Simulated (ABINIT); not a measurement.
Elastic calculation, with input and output: SnAs (part 1 of 3)

System: SnAs (2 atoms in the cell).
Method: Kohn-Sham DFT of a periodic cell, LDA, HGH LDA, no spin polarisation (ABINIT 10.8.3).

The structure derives from an entry of the Crystallography Open Database.

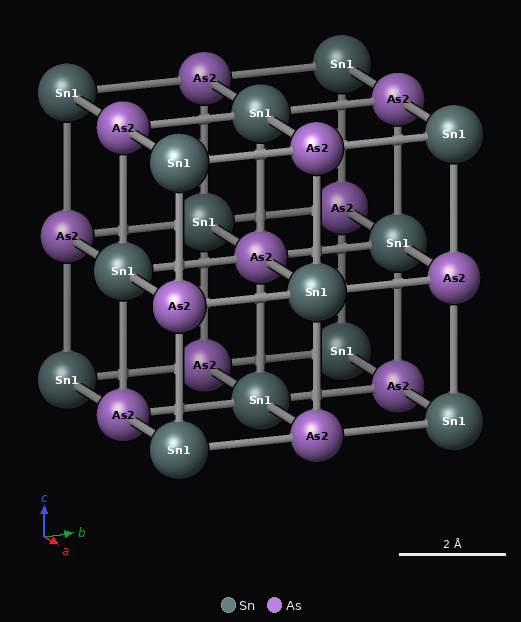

Figure 1. The input geometry (ball-and-stick view of the cell 4 times as large as that of the calculation, set on its symmetry axes, seen slightly off an axis; atoms are numbered from 1 in the order of the input). An atom can appear more than once, as a periodic image. Near neighbours in the periodic cell (some may lie outside the picture): Sn has 6 As at 2.83 Å; As has 6 Sn at 2.83 Å.

### The input
```
# Datasets
ndtset 2

# Pseudopotentials
pp_dirpath "./"
pseudos "Sn.hgh, As.hgh"

# Structure
acell 3*1.0
rprim
     0.0000000000     5.3402663073     5.3402663073
     5.3402663073     0.0000000000     5.3402663073
     5.3402663073     5.3402663073     0.0000000000
ntypat 2
znucl 50 33
natom 2
typat 1 2
chkprim 0
chksymtnons 0
tolsym 1.0e-6
xred
            0.0            0.0            0.0
            1/2            1/2            1/2

# Plane-wave basis
ecut 342.863467 eV
ecutsm 0.5

# k points
ngkpt 4 4 4
nshiftk 4
shiftk
     0.5000000000     0.5000000000     0.5000000000
     0.5000000000     0.0000000000     0.0000000000
     0.0000000000     0.5000000000     0.0000000000
     0.0000000000     0.0000000000     0.5000000000

# Exchange and correlation
ixc 7

# Bands and occupations
nband 13
occopt 3
tsmear 0.05 eV

# SCF cycle
nstep 80
diemix 0.5
nline 8

# Output
prteig 0
prtebands 0
prtwf 0
prtden 0
prtpot 0

# Dataset 1: ground state
kptopt1 1
tolvrs1 1.0e-15
prtwf1 1
tolwfr1 1.0e-14
nbdbuf1 4
nline1 6

# Dataset 2: response at q = 0 to atomic displacements, strain
rfphon2 1
rfstrs2 3
rfatpol2 1 2
rfdir2 1 1 1
getwfk2 1
kptopt2 2
nqpt2 1
qpt2 0.0 0.0 0.0
tolvrs2 1.0e-7
```

### File mrgddb.in
```
merged_DDB
SnAs
2
runo_DS1_DDB
runo_DS2_DDB
```

### File anaddb.abi
```
ddb_filepath "merged_DDB"
output_file "anaddb.abo"
outdata_prefix "ana"
asr 2
chneut 0
dipdip 0
dieflag 0
enunit 0
elaflag 5
instrflag 1
eivec 1
nph1l 1
qph1l 0.0 0.0 0.0 1.0
```

Launched with:
```bash
abinit run.abi > log 2>&1
mrgddb < mrgddb.in > mrgddb.log 2>&1
anaddb anaddb.abi > anaddb.log 2>&1
```

### The program's output
```
.Version 10.8.3 of ABINIT
 DATASET    1 : space group Fm -3 m (#225); Bravais cF (face-center cubic)
================================================================================
 Values of the parameters that define the memory need for DATASET  1.
     intxc =       0    ionmov =       0      iscf =       7    lmnmax =       6
     lnmax =       6     mgfft =      27  mpssoang =       3    mqgrid =    3001
     natom =       2  nloc_mem =       1    nspden =       1   nspinor =       1
    nsppol =       1      nsym =      48    n1xccc =       0    ntypat =       2
    occopt =       3   xclevel =       1
       mpw =         658          nfft =       19683          nkpt =          10
================================================================================
================================================================================

 DATASET    2 : space group Fm -3 m (#225); Bravais cF (face-center cubic)
================================================================================
 Values of the parameters that define the memory need for DATASET  2 (RF).
     intxc =       0      iscf =       7    lmnmax =       6     lnmax =       6
     mgfft =      27  mpssoang =       3    mqgrid =    3001     natom =       2
  nloc_mem =       1    nspden =       1   nspinor =       1    nsppol =       1
      nsym =      48    n1xccc =       0    ntypat =       2    occopt =       3
   xclevel =       1
      nfft =       19683          nkpt =         128
================================================================================
================================================================================

--------------------------------------------------------------------------------
------------- Echo of variables that govern the present computation ------------
--------------------------------------------------------------------------------
 -outvars: echo values of preprocessed input variables --------
            acell      1.0000000000E+00  1.0000000000E+00  1.0000000000E+00 Bohr
              amu      1.18710000E+02  7.49215900E+01
          chkprim           0
      chksymtnons           0
           diemix      5.00000000E-01
             ecut      1.26000000E+01 Hartree
           ecutsm      5.00000000E-01 Hartree
           getwfk1          0
           getwfk2          1
              ixc           7
           jdtset        1    2
                       outvar_i_n : Printing only first  50 k-points.
           kptopt1          1
           kptopt2          2
         kptrlatt        4   -4    4     -4    4    4     -4   -4    4
          kptrlen      4.27221305E+01
            natom           2
            nband1         13
            nband2         13
           nbdbuf1          4
           nbdbuf2          2
           ndtset           2
            ngfft          27      27      27
             nkpt1         10
             nkpt2        128
            nline1          6
            nline2          8
             nqpt1          0
             nqpt2          1
            nstep          80
             nsym          48
           ntypat           2
                       prtocc : prtvol=0, do not print more k-points.
           occopt           3
        optdriver1          0
        optdriver2          1
           prtden           0
        prtebands           0
           prteig           0
            prtwf1          1
            prtwf2          0
           rfphon1          0
           rfphon2          1
           rfstrs1          0
           rfstrs2          3
            rprim      0.0000000000E+00  5.3402663073E+00  5.3402663073E+00
                       5.3402663073E+00  0.0000000000E+00  5.3402663073E+00
                       5.3402663073E+00  5.3402663073E+00  0.0000000000E+00
           shiftk      5.00000000E-01  5.00000000E-01  5.00000000E-01
          spgroup         225
           tolsym      1.00000000E-06
           tolvrs1     1.00000000E-15
           tolvrs2     1.00000000E-07
           tolwfr1     1.00000000E-14
           tolwfr2     0.00000000E+00
           tsmear      1.83746611E-03 Hartree
            typat      1  2
                       outvars : Printing only first  50 k-points.
           xangst      0.0000000000E+00  0.0000000000E+00  0.0000000000E+00
                       2.8259472281E+00  2.8259472281E+00  2.8259472281E+00
            xcart      0.0000000000E+00  0.0000000000E+00  0.0000000000E+00
                       5.3402663073E+00  5.3402663073E+00  5.3402663073E+00
             xred      0.0000000000E+00  0.0000000000E+00  0.0000000000E+00
                       5.0000000000E-01  5.0000000000E-01  5.0000000000E-01
            znucl       50.00000   33.00000

================================================================================

 chkinp: Checking input parameters for consistency, jdtset=   1.

 chkinp: Checking input parameters for consistency, jdtset=   2.

================================================================================
== DATASET  1 ==================================================================

--- !DatasetInfo
iteration_state: {dtset: 1, }
dimensions: {natom: 2, nkpt: 10, mband: 13, nsppol: 1, nspinor: 1, nspden: 1, mpw: 658, }
cutoff_energies: {ecut:  12.6, pawecutdg:  -1.0, }
electrons: {nelect:   9.00000000E+00, charge:   0.00000000E+00, occopt:   3.00000000E+00, tsmear:   1.83746611E-03, }
meta: {optdriver: 0, ionmov: 0, optcell: 0, iscf: 7, paral_kgb: 0, }
...

 Exchange-correlation functional for the present dataset will be:
  LDA: Perdew-Wang 92 LSD fit to Ceperley-Alder data - ixc=7
  J.P.Perdew and Y.Wang, PRB 45, 13244 (1992)

 Real(R)+Recip(G) space primitive vectors, cartesian coordinates (Bohr,Bohr^-1):
 R(1)=  0.0000000  5.3402663  5.3402663  G(1)= -0.0936283  0.0936283  0.0936283
 R(2)=  5.3402663  0.0000000  5.3402663  G(2)=  0.0936283 -0.0936283  0.0936283
 R(3)=  5.3402663  5.3402663  0.0000000  G(3)=  0.0936283  0.0936283 -0.0936283
 Unit cell volume ucvol=  3.0459217E+02 bohr^3
 Angles (23,13,12)=  6.00000000E+01  6.00000000E+01  6.00000000E+01 degrees

 getcut: wavevector=  0.0000  0.0000  0.0000  ngfft=  27  27  27
         ecut(hartree)=     12.600   => boxcut(ratio)=   2.15768

--- Pseudopotential description ------------------------------------------------
- pspini: atom type   1  psp file is ./Sn.hgh
  50.00000   4.00000     10605                znucl, zion, pspdat
    3    1    2    0      2001   0.00000      pspcod,pspxc,lmax,lloc,mmax,r2well

 pspatm : COMMENT -
  the projectors are not normalized,
  so that the KB energies are not consistent with
  definition in PRB44, 8503 (1991).
  However, this does not influence the results obtained hereafter.

- pspini: atom type   2  psp file is ./As.hgh
  33.00000   5.00000     10605                znucl, zion, pspdat
    3    1    2    0      2001   0.00000      pspcod,pspxc,lmax,lloc,mmax,r2well

 pspatm : COMMENT -
  the projectors are not normalized,
  so that the KB energies are not consistent with
  definition in PRB44, 8503 (1991).
  However, this does not influence the results obtained hereafter.

   3.03978939E+02                                ecore*ucvol(ha*bohr**3)
--------------------------------------------------------------------------------

================================================================================

--- !BeginCycle
iteration_state: {dtset: 1, }
solver: {iscf: 7, nstep: 80, nline: 6, wfoptalg: 0, }
tolerances: {tolwfr: 1.00E-14, tolvrs: 1.00E-15, }
...

     iter   Etot(hartree)      deltaE(h)  residm     vres2
 ETOT  1  -9.9403244657865    -9.940E+00 6.705E-03 5.905E+00
 ETOT  2  -9.9455193212568    -5.195E-03 5.894E-09 1.805E+00
 ETOT  3  -9.9460066597774    -4.873E-04 2.458E-05 2.618E-02
 ETOT  4  -9.9460130199080    -6.360E-06 6.214E-08 9.229E-03
 ETOT  5  -9.9460153027141    -2.283E-06 1.658E-07 8.991E-04
 ETOT  6  -9.9460157474395    -4.447E-07 1.524E-08 4.317E-06
 ETOT  7  -9.9460157456313     1.808E-09 7.205E-11 6.174E-06
 ETOT  8  -9.9460157485071    -2.876E-09 1.151E-10 7.978E-08
 ETOT  9  -9.9460157485410    -3.396E-11 1.267E-12 2.932E-10
 ETOT 10  -9.9460157485411    -7.461E-14 9.693E-15 9.628E-12
 ETOT 11  -9.9460157485410     8.171E-14 7.936E-15 3.330E-13
 ETOT 12  -9.9460157485411    -1.119E-13 7.770E-15 1.950E-14
 ETOT 13  -9.9460157485410     1.066E-13 7.771E-15 1.860E-16

 At SCF step   13  max residual=  7.77E-15 < tolwfr=  1.00E-14 AND vres2   =  1.86E-16 < tolvrs=  1.00E-15 =>converged.

 Cartesian components of stress tensor (hartree/bohr^3)
  sigma(1 1)= -1.89843256E-05  sigma(3 2)=  0.00000000E+00
  sigma(2 2)= -1.89843256E-05  sigma(3 1)=  0.00000000E+00
  sigma(3 3)= -1.89843256E-05  sigma(2 1)=  0.00000000E+00

--- !ResultsGS
iteration_state: {dtset: 1, }
comment   : Summary of ground state results
lattice_vectors:
- [  0.0000000,   5.3402663,   5.3402663, ]
- [  5.3402663,   0.0000000,   5.3402663, ]
- [  5.3402663,   5.3402663,   0.0000000, ]
lattice_lengths: [   7.55228,    7.55228,    7.55228, ]
lattice_angles: [ 60.000,  60.000,  60.000, ] # degrees, (23, 13, 12)
lattice_volume:   3.0459217E+02
convergence: {deltae:  1.066E-13, res2:  1.860E-16, residm:  7.771E-15, diffor: null, }
etotal    :  -9.94601575E+00
entropy   :   0.00000000E+00
fermie    :   1.49768752E-01
cartesian_stress_tensor: # hartree/bohr^3
- [ -1.89843256E-05,   0.00000000E+00,   0.00000000E+00, ]
- [  0.00000000E+00,  -1.89843256E-05,   0.00000000E+00, ]
- [  0.00000000E+00,   0.00000000E+00,  -1.89843256E-05, ]
pressure_GPa:   5.5854E-01
xred      :
- [  0.0000E+00,   0.0000E+00,   0.0000E+00, Sn]
- [  5.0000E-01,   5.0000E-01,   5.0000E-01, As]
cartesian_forces: # hartree/bohr
- [ -0.00000000E+00,  -0.00000000E+00,  -0.00000000E+00, ]
- [ -0.00000000E+00,  -0.00000000E+00,  -0.00000000E+00, ]
force_length_stats: {min:   0.00000000E+00, max:   0.00000000E+00, mean:   0.00000000E+00, }
...

 Integrated electronic density in atomic spheres:
 ------------------------------------------------
 Atom  Sphere_radius  Integrated_density
    1        2.00000          1.02448893
    2        2.00000          2.44244008
================================================================================

 ----iterations are completed or convergence reached----

 Mean square residual over all n,k,spin=   39.078E-16; max=  77.706E-16
 reduced coordinates (array xred) for    2 atoms
       0.000000000000      0.000000000000      0.000000000000
       0.500000000000      0.500000000000      0.500000000000
 rms dE/dt=  0.0000E+00; max dE/dt=  0.0000E+00; dE/dt below (all hartree)
    1       0.000000000000      0.000000000000      0.000000000000
    2       0.000000000000      0.000000000000      0.000000000000

 cartesian coordinates (angstrom) at end:
    1      0.00000000000000     0.00000000000000     0.00000000000000
    2      2.82594722805912     2.82594722805912     2.82594722805912

 cartesian forces (hartree/bohr) at end:
    1     -0.00000000000000    -0.00000000000000    -0.00000000000000
    2     -0.00000000000000    -0.00000000000000    -0.00000000000000
 frms,max,avg= 0.0000000E+00 0.0000000E+00   0.000E+00  0.000E+00  0.000E+00 h/b

 cartesian forces (eV/Angstrom) at end:
    1     -0.00000000000000    -0.00000000000000    -0.00000000000000
    2     -0.00000000000000    -0.00000000000000    -0.00000000000000
 frms,max,avg= 0.0000000E+00 0.0000000E+00   0.000E+00  0.000E+00  0.000E+00 e/A
 length scales=  1.000000000000  1.000000000000  1.000000000000 bohr
              =  0.529177210544  0.529177210544  0.529177210544 angstroms
 Fermi (or HOMO) energy (hartree) =   0.14977   Average Vxc (hartree)=  -0.34124
 Eigenvalues (hartree) for nkpt=  10  k points:
 kpt#   1, nband= 13, wtk=  0.09375, kpt= -0.1250 -0.2500  0.0000 (reduced coord)
  -0.31577   -0.04323    0.08727    0.09598    0.18312    0.24206    0.32572    0.33387
   0.35792    0.46159    0.47060    0.55720    0.59443
      occupation numbers for kpt#   1
   2.00000    2.00000    2.00000    2.00000    0.00000    0.00000    0.00000    0.00000
   0.00000    0.00000    0.00000    0.00000    0.00000
 prteigrs : prtvol=0 or 1, do not print more k-points.

--- !EnergyTerms
iteration_state     : {dtset: 1, }
comment             : Components of total free energy in Hartree
kinetic             :  3.51450272913352E+00
hartree             :  4.68609561179827E-01
xc                  : -2.64886779518173E+00
Ewald energy        : -1.08406887928049E+01
psp_core            :  9.97986700971531E-01
local_psp           : -2.26878431298864E+00
non_local_psp       :  8.31633866898417E-01
internal            : -9.94560804279200E+00
'-kT*entropy'       : -4.07705749040301E-04
total_energy        : -9.94601574854104E+00
total_energy_eV     : -2.70644876142160E+02
band_energy         : -4.40353484245934E-01
...

 Cartesian components of stress tensor (hartree/bohr^3)
  sigma(1 1)= -1.89843256E-05  sigma(3 2)=  0.00000000E+00
  sigma(2 2)= -1.89843256E-05  sigma(3 1)=  0.00000000E+00
  sigma(3 3)= -1.89843256E-05  sigma(2 1)=  0.00000000E+00

-Cartesian components of stress tensor (GPa)         [Pressure=  5.5854E-01 GPa]
- sigma(1 1)= -5.58538142E-01  sigma(3 2)=  0.00000000E+00
- sigma(2 2)= -5.58538142E-01  sigma(3 1)=  0.00000000E+00
- sigma(3 3)= -5.58538142E-01  sigma(2 1)=  0.00000000E+00

================================================================================
== DATASET  2 ==================================================================

--- !DatasetInfo
iteration_state: {dtset: 2, }
dimensions: {natom: 2, nkpt: 128, mband: 13, nsppol: 1, nspinor: 1, nspden: 1, mpw: 658, }
cutoff_energies: {ecut:  12.6, pawecutdg:  -1.0, }
electrons: {nelect:   9.00000000E+00, charge:   0.00000000E+00, occopt:   3.00000000E+00, tsmear:   1.83746611E-03, }
meta: {optdriver: 1, rfphon: 1, rfstrs: 3, }
...

 mkfilename : getwfk/=0, take file _WFK from output of DATASET   1.

 Exchange-correlation functional for the present dataset will be:
  LDA: Perdew-Wang 92 LSD fit to Ceperley-Alder data - ixc=7
  J.P.Perdew and Y.Wang, PRB 45, 13244 (1992)

 Real(R)+Recip(G) space primitive vectors, cartesian coordinates (Bohr,Bohr^-1):
 R(1)=  0.0000000  5.3402663  5.3402663  G(1)= -0.0936283  0.0936283  0.0936283
 R(2)=  5.3402663  0.0000000  5.3402663  G(2)=  0.0936283 -0.0936283  0.0936283
 R(3)=  5.3402663  5.3402663  0.0000000  G(3)=  0.0936283  0.0936283 -0.0936283
 Unit cell volume ucvol=  3.0459217E+02 bohr^3
 Angles (23,13,12)=  6.00000000E+01  6.00000000E+01  6.00000000E+01 degrees
 setup1 : take into account q-point for computing boxcut.

 getcut: wavevector=  0.0000  0.0000  0.0000  ngfft=  27  27  27
         ecut(hartree)=     12.600   => boxcut(ratio)=   2.15768
--------------------------------------------------------------------------------

 symkchk : k-point set has full space-group symmetry.

 ==>  initialize data related to q vector <==

 The list of irreducible perturbations for this q vector is:
    1)    idir= 1    ipert=   1
    2)    idir= 1    ipert=   2
    3)    idir= 1    ipert=   5
    4)    idir= 2    ipert=   5
    5)    idir= 3    ipert=   5
    6)    idir= 1    ipert=   6
    7)    idir= 2    ipert=   6
    8)    idir= 3    ipert=   6
```

Time and hardware: the LDA elastic-constant run behind this (2 atoms in its input) took 67 s on one thread of Arm Neoverse V1. The host was shared with other jobs.
